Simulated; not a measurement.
# Bands by layer and vacuum level of the (110) face of TiO2 (24-atom slab), part 4 of 5

How far below the vacuum do the levels of the (110) face of TiO2 (24-atom slab) lie, and where along the normal do they sit?

What experiments report for this system:
- Work function, sputtered TiO2(110) surface, earlier experiment: 5.3 eV (sputtered (reduced) TiO2(110) surface; Literature value for a sputtered, reduced (defective, carrier-doped) surface, not the ideal stoichiometric one). Quoted in “Electrostatic potential measurement at the Pt/TiO2 interface using electron holography”, 2021, arxiv:2104.14774.
- Band energy, valence band maximum relative to vacuum, (110) face: -7.2 eV (ultraviolet photoelectron spectroscopy; single-crystal substrate, roughness 0.3 nm; UPS onset on a substrate crystal; surface termination and cleanliness not specified in passage). “Effect of Single-Crystal TiO2/Perovskite Band Alignment on the Kinetics of Electron Extraction”, 2024, pmc:10895670.

DFT, PBE, plane-wave PAW, scalar-relativistic; PAW set soft_1.

So far, gap on the k-mesh (eV): step 3 (relaxing the atoms) 1.70.

## (4) Bands by layer (continued)

Window up to 3.0 eV. Shell moments, by row:

```
element  shell  occupied states an atom  centre of occupied part (eV)  rms width of occupied part (eV)  centre up to the window's top (eV)  rms width up to the window's top (eV)
      O     2s                    1.737                        -16.37                            2.241                              -16.29                                  2.538
      O     2p                    4.827                        -2.673                            1.544                              -2.519                                  1.759
     Ti     4s                   0.4012                        -11.96                            6.624                              -11.34                                  7.102
     Ti    4p*                   0.2167                          -7.2                            6.617                              -6.255                                  6.916
     Ti     3d                    2.248                        -4.942                            4.568                              -1.126                                    4.9
```

The spectra weight each projected shell by its atomic cross section (Dirac–Hartree–Slater) and angular factor, for unpolarised light with the analyser at 54.7° from the beam. Broadening, on top of any smearing of the DOS itself: a Gaussian of 0.45 eV and a Lorentzian of 0.05 eV plus 0 times the binding energy (full widths), Fermi edge at 20 K. Each atom is damped by exp[−depth/(λ cos θ)], θ = 0° from the normal, λ from the universal curve. Curves are cut 10 eV under the photon energy, above any shell that the free atom's threshold puts out of reach, or at the lower edge of the window: 11.2 eV at 21.2 eV, 20.1 eV at 100 eV, 20.1 eV at 600 eV, 20.1 eV at 1486.7 eV and 20.1 eV at 5950 eV. A star in tables and legends marks shells that hold the states left over by the projection (0.4 % of the filled ones), a stand-in for orbitals that the files don't project on. Dipole terms alone, which is rough above 3 keV; no background, satellites or final-state effects.

Share of each shell in the spectrum's area (%), by photon energy:

```
shell  21.2 eV  100 eV  600 eV  1486.7 eV  5950 eV
 O 2s      0.0    19.4    61.0       78.0     88.9
 O 2p     83.4    58.3    26.9       14.5      4.2
Ti 4s      0.0     0.2     1.0        2.2      5.7
Ti 3d     16.5    22.0    10.8        5.0      0.9
```

Cross sections used, in Mb an electron:

```
shell  21.2 eV  100 eV  600 eV  1486.7 eV  5950 eV
 O 2s        -    0.26  0.0091     9.4e-4   1.8e-5
 O 2p      2.7    0.29  0.0014     6.3e-5   3.1e-7
Ti 4s    0.081   0.022  0.0013     2.3e-4   1.0e-5
Ti 3d      2.5    0.44  0.0024     9.2e-5   3.0e-7
```

Regions along c: top from 17.4 to 24.3 Å, middle from 11.3 to 17.0 Å.

The largest force component on a free atom is 0.028 eV/Å, so the atoms are at rest for these settings too. The starting moments died away, so the state found is non-magnetic.

## (5) Z+1 stand-in on atom 1

System of this step: Ti16O31F. The cell holds 48 atoms: 1 F, 31 O and 16 Ti. Its edges and angles: a = 5.915 Å, b = 6.494 Å, c = 28.275 Å, α = 90.0°, β = 90.0°, γ = 90.0°. It derives from TiO2. Regions: L1, 2 atoms (1 F and 1 O); L2, 8 atoms (4 Ti and 4 O); L3, 2 atoms (2 O); mid, 20 atoms (8 Ti and 12 O); rest, 16 atoms (12 O and 4 Ti). Vacuum lies along c.

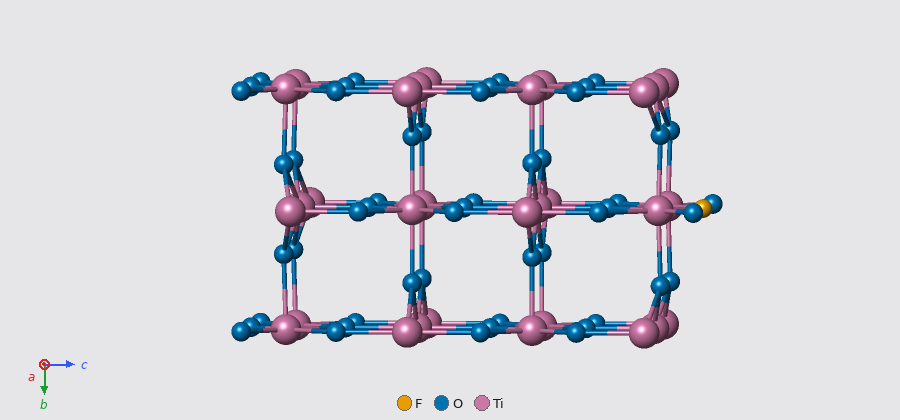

The cell of this step (fluorine orange, oxygen blue, titanium pink). Some periodic images of atoms are drawn too.

An atom with a screened core hole acts much like the next element, so total energies with that element on different sites give core-level shifts. The cell is repeated 2×1×1 to part the stand-in from its images.

input.yaml reads:

```yaml
crystal:
  lattice:
    - [5.9148, 0.0, 0.0]
    - [0.0, 6.4943515211, 0.0]
    - [0.0, 0.0, 28.2748439231]
  atoms:
    - { symbol: F, position: [0.5, 0.5, 0.7164667009] }
    - { symbol: O, position: [1.0, 0.5, 0.7164667009] }
    - { symbol: Ti, position: [0.25, 0.5, 0.6782372302], spin: -0.6 }
    - { symbol: Ti, position: [0.75, 0.5, 0.6782372302], spin: -0.6 }
    - { symbol: Ti, position: [0.5, 0.0, 0.6693645718], spin: 0.6 }
    - { symbol: Ti, position: [1.0, 0.0, 0.6693645718], spin: 0.6 }
    - { symbol: O, position: [0.25, 0.8137769085, 0.6803885846] }
    - { symbol: O, position: [0.75, 0.8137769085, 0.6803885846] }
    - { symbol: O, position: [0.25, 0.1862230915, 0.6803885846] }
    - { symbol: O, position: [0.75, 0.1862230915, 0.6803885846] }
    - { symbol: O, position: [0.5, 0.5, 0.6257174102] }
    - { symbol: O, position: [1.0, 0.5, 0.6257174102] }
    - { symbol: O, position: [0.5, 0.0, 0.6043453212] }
    - { symbol: O, position: [1.0, 0.0, 0.6043453212] }
    - { symbol: Ti, position: [0.25, 0.0, 0.557421639], spin: -0.6 }
    - { symbol: Ti, position: [0.75, 0.0, 0.557421639], spin: -0.6 }
    - { symbol: Ti, position: [0.5, 0.5, 0.557421639], spin: 0.6 }
    - { symbol: Ti, position: [1.0, 0.5, 0.557421639], spin: 0.6 }
    - { symbol: O, position: [0.25, 0.30496, 0.557421639] }
    - { symbol: O, position: [0.75, 0.30496, 0.557421639] }
    - { symbol: O, position: [0.25, 0.69504, 0.557421639] }
    - { symbol: O, position: [0.75, 0.69504, 0.557421639] }
    - { symbol: O, position: [0.5, 0.0, 0.512623573] }
    - { symbol: O, position: [1.0, 0.0, 0.512623573] }
    - { symbol: O, position: [0.5, 0.5, 0.487376427] }
    - { symbol: O, position: [1.0, 0.5, 0.487376427] }
    - { symbol: Ti, position: [0.25, 0.5, 0.442578361], spin: -0.6 }
    - { symbol: Ti, position: [0.75, 0.5, 0.442578361], spin: -0.6 }
    - { symbol: Ti, position: [0.5, 0.0, 0.442578361], spin: 0.6 }
    - { symbol: Ti, position: [1.0, 0.0, 0.442578361], spin: 0.6 }
    - { symbol: O, position: [0.25, 0.80496, 0.442578361] }
    - { symbol: O, position: [0.75, 0.80496, 0.442578361] }
    - { symbol: O, position: [0.25, 0.19504, 0.442578361] }
    - { symbol: O, position: [0.75, 0.19504, 0.442578361] }
    - { symbol: O, position: [0.5, 0.5, 0.3956546788] }
    - { symbol: O, position: [1.0, 0.5, 0.3956546788] }
    - { symbol: O, position: [0.5, 0.0, 0.3742825898] }
    - { symbol: O, position: [1.0, 0.0, 0.3742825898] }
    - { symbol: Ti, position: [0.25, 0.0, 0.3217627698], spin: -0.6 }
    - { symbol: Ti, position: [0.75, 0.0, 0.3217627698], spin: -0.6 }
    - { symbol: Ti, position: [0.5, 0.5, 0.3306354282], spin: 0.6 }
    - { symbol: Ti, position: [1.0, 0.5, 0.3306354282], spin: 0.6 }
    - { symbol: O, position: [0.25, 0.3137769085, 0.3196114154] }
    - { symbol: O, position: [0.75, 0.3137769085, 0.3196114154] }
    - { symbol: O, position: [0.25, 0.6862230915, 0.3196114154] }
    - { symbol: O, position: [0.75, 0.6862230915, 0.3196114154] }
    - { symbol: O, position: [0.5, 0.0, 0.2835332991] }
    - { symbol: O, position: [1.0, 0.0, 0.2835332991] }
magnetization:
  spin_polarized: true
kpoints:
  mp_grid: { grid: [6, 4, 1] }
scf:
  occupations: { method: fermi_dirac, width: 0.02 }
  n_extra_bands: 20
hamiltonian:
  xc: pbe
  pseudopotentials: { kind: paw, paw: { folder: soft_1 } }
output:
  forces: true
  write_potential: true
  volumetric_format: []
efield:
  axis: 3
  dipole_correction: true
```

The run is started by

```sh
$ dft run input.yaml --threads 4 --pin off --max-ram 14336MiB --backend cpu --events-out ev --progress --plain --runs-dir out
```

Numbers of over 12 decimals in the logs are rounded to 6 here.

Output:

```text
[...]
Crystal: 48 atoms, lattice volume = 1086.116 Å³
Basis set: ecut = 420 eV, 21237 PW (Γ), exchange–correlation on 80×90×384 points (8 copies of the dense FFT grid, shifted against one another)
Bands: 213, of which v1, the nominal top of the filled ones, is band 193 counted from 1 (192 counted from 0)
Symmetry: 4 space group operations
k-points: 12 of 24
[...]
Starting moments: Σ|m| = 9.6 μB on 16 of 48 sites
[...]
SCF iter   1: F=—  HF=-58538.377377 eV  |F-HF|=—  |Δ(HF+E_count)|=         —  Δρ=8.37e-2 (↑8.37e-2 ↓8.27e-2)  dr2=3.06e2  dr2_m=2.17e0  M=-0.716 μB ∫|m|=1.708 μB  β_m=0.30  ethr=3.10e-3  p=0.000 e·Å  D=1.93e-10 V/Å  ΔV_dip=-0.00 eV  dr2_dipole=2.84e0  V_vac-E_F(+/−)=6.84/6.84 eV  ⟨swp⟩=5.3  Hψ=19227  notcnv=0  defer=1
[...]
efield: sawtooth ramp at fractional position 0.9500 (placed from the atoms, in the widest stretch of the axis that holds none; the zero of the levels goes with the place), width 0.1000; the density the first Hamiltonian is built on has a dipole p = 0.000 e·Å; the dipole correction subtracts the counter field D = 1.93e-10 V/Å, which shifts the + side's vacuum level by -0.00 eV against the − side's; the planar-averaged density in the ramp window peaks in size at 5.4e-7 e/Å³
[...]
spin=Collinear: LDOS preconditioning applied to the charge; magnetization (m = ρ↑ − ρ↓) channel mixes plain (no charge-response kernel on spin).
SCF iter   2: F=—  HF=-58465.066900 eV  |F-HF|=—  |Δ(HF+E_count)|=    7.33e1  Δρ=3.30e-2 (↑3.30e-2 ↓3.07e-2)  dr2=4.90e1  dr2_m=1.05e0  M=-0.995 μB ∫|m|=1.776 μB  β_m=0.30  ethr=3.10e-3  p=0.284 e·Å  D=4.73e-2 V/Å  ΔV_dip=-1.34 eV  dr2_dipole=1.04e0  V_vac-E_F(+/−)=5.78/7.12 eV  ⟨swp⟩=4.4  Hψ=14356  notcnv=0  defer=71  κ⁻¹=1.0e0(r=1)
[...]
density mixer auto → broyden: gapped, with many states about μ (density of states about μ 0.69 of a free-electron gas's, 220 screened modes)
SCF iter   3: F=—  HF=-58455.960591 eV  |F-HF|=—  |Δ(HF+E_count)|=    9.11e0  Δρ=1.81e-2 (↑1.57e-2 ↓1.81e-2)  dr2=7.56e0  dr2_m=6.15e-1  M=0.452 μB ∫|m|=1.239 μB  β_m=0.30  ethr=3.10e-3  p=0.536 e·Å  D=8.93e-2 V/Å  ΔV_dip=-2.53 eV  dr2_dipole=3.54e-1  V_vac-E_F(+/−)=4.76/7.29 eV  ⟨swp⟩=3.9  Hψ=9724  notcnv=0  defer=216  κ⁻¹=2.0e-1(r=2)
[...]
SCF iter  28: F=-58456.197607 eV  HF=-58456.197607 eV  |F-HF|=6.04e-10  |Δ(HF+E_count)|=  9.31e-10  Δρ=1.27e-7 (↑1.20e-7 ↓1.27e-7)  dr2=2.01e-10  dr2_m=1.25e-10  M=0.970 μB ∫|m|=1.187 μB  ethr=1.00e-12  p=0.359 e·Å  D=5.97e-2 V/Å  ΔV_dip=-1.69 eV  dr2_dipole=3.51e-11  V_vac-E_F(+/−)=3.99/5.68 eV  ⟨swp⟩=6.3  Hψ=24590  notcnv=0
SCF 1 converged in 28 iterations: F = -58456.197607 eV  dr2 = 2.01e-10
[...]
WARN: the starting moments were not kept: 6 of 16 ended reversed and 4 kept their direction, counting a site from 0.1 of the cell's largest site moment. The largest reversed, site 2 (counted from 0, in the order of the report's site_moments_mub), started with -0.6 μB and closes at +1.2e-1 μB in its sphere. The starting moments cancel, and the net magnetisation is 9.8e-1 μB in size, over 0.1 of its absolute magnetisat [...]
[...]
this state was not tested for a lower state beside it, because the mixer in use, unlike msr1, does not test its closes by its own steps (another_mixer; see scf.mixing.algorithm and scf.lower_state_search)
SCF converged after 28 iterations
Magnetization: 0.9703 μB (192.9852 up, 192.0148 down)
Absolute magnetization: 1.1871 μB (∫|ρ↑−ρ↓|, with the PAW one-centre terms)
[...]
Per-site moments (μB) at R_I (Å): [(-0.00290071, 0.755559), (-0.013789, 0.755559), (0.115268, 0.755559), (0.115268, 0.755559), (0.130303, 0.758344), (0.122431, 0.758344), (-0.00869445, 0.798415), (-0.00869445, 0.798415), (-0.00869445, 0.798415), (-0.00869445, 0.798415), (-0.0045981, 0.796559), (-0.00498089, 0.796559), (-0.00570521, 0.758344), (-0.00612619, 0.758344), (0.073250, 0.803155), (0.073250, 0.803155), (0.013 [...]
Free energy (F): -58456.197607 eV
[...]
Internal energy: -58456.177376 eV  (E = F + TS)
E sigma→0 (E₀):  -58456.187492 eV
Entropy (-TS):   -0.020232 eV (-0.421 meV/atom)
Fermi energy:    2.462484 eV
Dipole field:    D = 0.059752 V/Å  (p = 0.358647 e·Å, saw-weighted, corrected)
Work function:   Φ+ = 3.9919 eV   Φ− = 5.6814 eV
Levels:          The Fermi level and band energies are counted from a zero that moves with the ramp; work functions are not
[...]
--- Forces (eV/Å), atoms counted from 1 ---
  atom   1  F     -0.00000000    -0.00000000     2.98452376
  atom   2  O     -0.00000000    -0.00000000     0.23059032
  atom   3  Ti    -3.41384689     0.00000000    -2.99205124
  atom   4  Ti     3.41384689    -0.00000000    -2.99205124
  atom   5  Ti     0.00000000     0.00000000    -0.81936687
  atom   6  Ti     0.00000000     0.00000000    -0.66985728
  atom   7  O      0.21104382    -0.97016369     0.41879814
  atom   8  O     -0.21104382    -0.97016369     0.41879814
  atom   9  O      0.21104382     0.97016369     0.41879814
  atom  10  O     -0.21104382     0.97016369     0.41879814
  atom  11  O     -0.00000000    -0.00000000     1.79172888
  atom  12  O     -0.00000000     0.00000000     1.78165510
  atom  13  O     -0.00000000    -0.00000000     0.49534249
  atom  14  O     -0.00000000     0.00000000     0.56666161
  atom  15  Ti     0.02119477     0.00000000    -1.36819318
  atom  16  Ti    -0.02119477    -0.00000000    -1.36819318
  atom  17  Ti    -0.00000000     0.00000000     0.77782164
  atom  18  Ti    -0.00000000     0.00000000     0.72099829
  atom  19  O      0.00067179    -0.61564682    -0.02646915
  atom  20  O     -0.00067179    -0.61564682    -0.02646915
  atom  21  O      0.00067179     0.61564682    -0.02646915
  atom  22  O     -0.00067179     0.61564682    -0.02646915
  atom  23  O     -0.00000000     0.00000000     1.19949453
  atom  24  O     -0.00000000     0.00000000     1.20031343
  atom  25  O      0.00000000     0.00000000    -0.81798853
  atom  26  O      0.00000000     0.00000000    -0.82842023
  atom  27  Ti    -0.00460406     0.00000000     0.87054210
  atom  28  Ti     0.00460406    -0.00000000     0.87054210
  atom  29  Ti     0.00000000     0.00000000    -2.11273371
  atom  30  Ti     0.00000000     0.00000000    -2.11257471
  atom  31  O      0.00036943    -0.94291954     0.23931913
  atom  32  O     -0.00036943    -0.94291954     0.23931913
  atom  33  O      0.00036943     0.94291954     0.23931913
  atom  34  O     -0.00036943     0.94291954     0.23931913
  atom  35  O     -0.00000000    -0.00000000     0.00915351
  atom  36  O     -0.00000000    -0.00000000     0.00922363
  atom  37  O     -0.00000000    -0.00000000     0.00433825
  atom  38  O     -0.00000000     0.00000000     0.00520979
  atom  39  Ti     0.00025740    -0.00000000     0.00001860
  atom  40  Ti    -0.00025740     0.00000000     0.00001860
  atom  41  Ti    -0.00000000     0.00000000     0.02203651
  atom  42  Ti    -0.00000000     0.00000000     0.02183342
  atom  43  O     -0.00009653    -0.00110303     0.00643493
  atom  44  O      0.00009653    -0.00110303     0.00643493
  atom  45  O     -0.00009653     0.00110303     0.00643493
  atom  46  O      0.00009653     0.00110303     0.00643493
  atom  47  O      0.00000000    -0.00000000    -0.01649337
  atom  48  O      0.00000000    -0.00000000    -0.01646713
  max |Σ_I F_I| component: 1.19e-5 eV/Å
--- Band table (eV; the first three rows and the last of 24) ---
  k-point 0 ↑: bands = [... 189 lower, 0.4628, 0.6818, 0.7316, 2.3828, 2.4069, 2.4629, 2.5767, 2.6612, ... 16 higher]
  k-point 1 ↑: bands = [... 189 lower, 0.3433, 0.4348, 0.5780, 2.4463, 2.4729, 2.4866, 2.5764, 2.7041, ... 16 higher]
  k-point 2 ↑: bands = [... 189 lower, 0.1569, 0.4119, 0.4162, 2.3165, 2.4506, 2.4976, 2.4986, 2.6511, ... 16 higher]
  k-point 11 ↓: bands = [... 189 lower, 0.1235, 0.3711, 0.3712, 2.6528, 2.6539, 2.8521, 2.8583, 2.9261, ... 16 higher]
```

It took 19 min on 4 threads of Intel Xeon at 2.50GHz (Skylake/Cascade Lake), shared host; peak memory 6.5 GiB.

Numbers from this step:

| Item | Value |
| --- | --- |
| free energy | -58456.1976 eV |
| energy at zero smearing | -58456.1875 eV |
| smearing term TS | 0.02023 eV |
| Fermi energy | 2.462 eV |
| magnetization | 0.9703 μB |
| absolute magnetization | 1.187 μB |
| symmetry operations | 4 |

The cell carries a net spin moment of 0.97 μB and an absolute one of 1.19 μB.

## (6) Z+1 stand-in on atom 9

System of this step: Ti16O31F. The cell holds 48 atoms: 31 O, 16 Ti and 1 F. Cell: a = 5.915 Å, b = 6.494 Å, c = 28.275 Å, α = 90.0°, β = 90.0°, γ = 90.0°. It derives from TiO2. Regions: L1, 2 atoms (2 O); L2, 8 atoms (4 Ti, 1 F and 3 O); L3, 2 atoms (2 O); mid, 20 atoms (8 Ti and 12 O); rest, 16 atoms (12 O and 4 Ti). Vacuum lies along c.

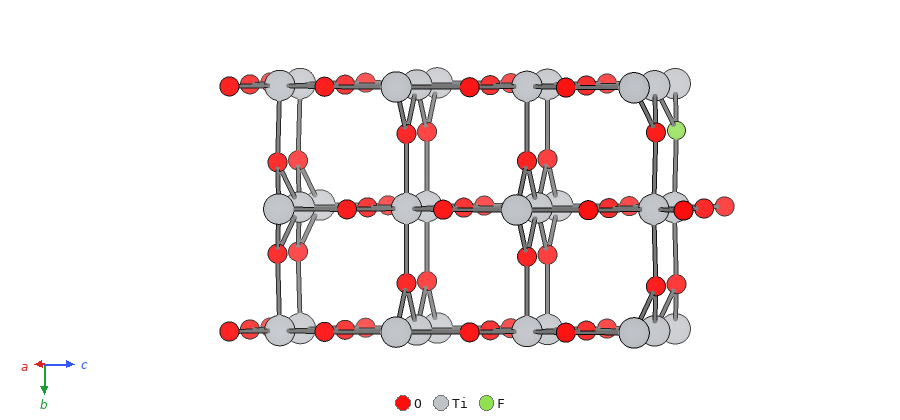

The cell of this step (oxygen red, titanium light grey, fluorine green). Some periodic images of atoms are drawn too.

The same swap on atom 9.

Edit input.yaml of step 5 so:

```diff
@@ -6,3 +6,3 @@
   atoms:
-    - { symbol: F, position: [0.5, 0.5, 0.7164667009] }
+    - { symbol: O, position: [0.5, 0.5, 0.7164667009] }
     - { symbol: O, position: [1.0, 0.5, 0.7164667009] }
@@ -14,3 +14,3 @@
     - { symbol: O, position: [0.75, 0.8137769085, 0.6803885846] }
-    - { symbol: O, position: [0.25, 0.1862230915, 0.6803885846] }
+    - { symbol: F, position: [0.25, 0.1862230915, 0.6803885846] }
     - { symbol: O, position: [0.75, 0.1862230915, 0.6803885846] }
```

Output:

```text
[...]
Crystal: 48 atoms, lattice volume = 1086.116 Å³
Basis set: ecut = 420 eV, 21237 PW (Γ), exchange–correlation on 80×90×384 points (8 copies of the dense FFT grid, shifted against one another)
Bands: 213, of which v1, the nominal top of the filled ones, is band 193 counted from 1 (192 counted from 0)
[...]
k-point 1 ↑: bands = [... 189 lower, 0.1267, 0.2216, 0.3738, 2.2182, 2.2894, 2.3303, 2.4233, 2.5544, ... 16 higher]
  k-point 2 ↑: bands = [... 189 lower, -0.0474, 0.1988, 0.2054, 2.2401, 2.3024, 2.3541, 2.3845, 2.4733, ... 16 higher]
  k-point 11 ↓: bands = [... 189 lower, -0.0905, 0.1584, 0.1585, 2.5541, 2.5780, 2.6576, 2.6903, 2.7009, ... 16 higher]
[key lines of the parts left out:]
SCF converged after 23 iterations
Magnetization: 0.9699 μB (192.9850 up, 192.0150 down)
Free energy (F): -58455.489340 eV
Fermi energy:    2.237250 eV
Dipole field:    D = 0.033299 V/Å  (p = 0.199867 e·Å, saw-weighted, corrected)
Work function:   Φ+ = 4.7476 eV   Φ− = 5.6892 eV
```

It took 15 min on 4 threads; peak memory 6.5 GiB; 58 min of CPU time.

This step gave:

```yaml
free_energy: -58455.4893 eV
energy_at_zero_smearing: -58455.4836 eV
smearing_term_ts: 0.01151 eV
fermi_energy: 2.237 eV
magnetization: 0.9699 μB
absolute_magnetization: 1.163 μB
symmetry_operations: 2
```

The cell carries a net spin moment of 0.97 μB and an absolute one of 1.16 μB.

(Continued in part 5 of 5.)

[Logs are printed without paths, hosts, clocks, repeated set-up lines and the standing remarks that a program may print on its own settings, such as how far it seeks lower states.]

[Hosts, paths, dates, database ids (printed as entryN), source tags and the programs' standing remarks are cut or masked in the printed files.]

[Maps of the electrostatic potential energy from the program leave out the sawtooth potential of an applied field or a dipole correction, so their vacuum need not be flat; work functions include it.]
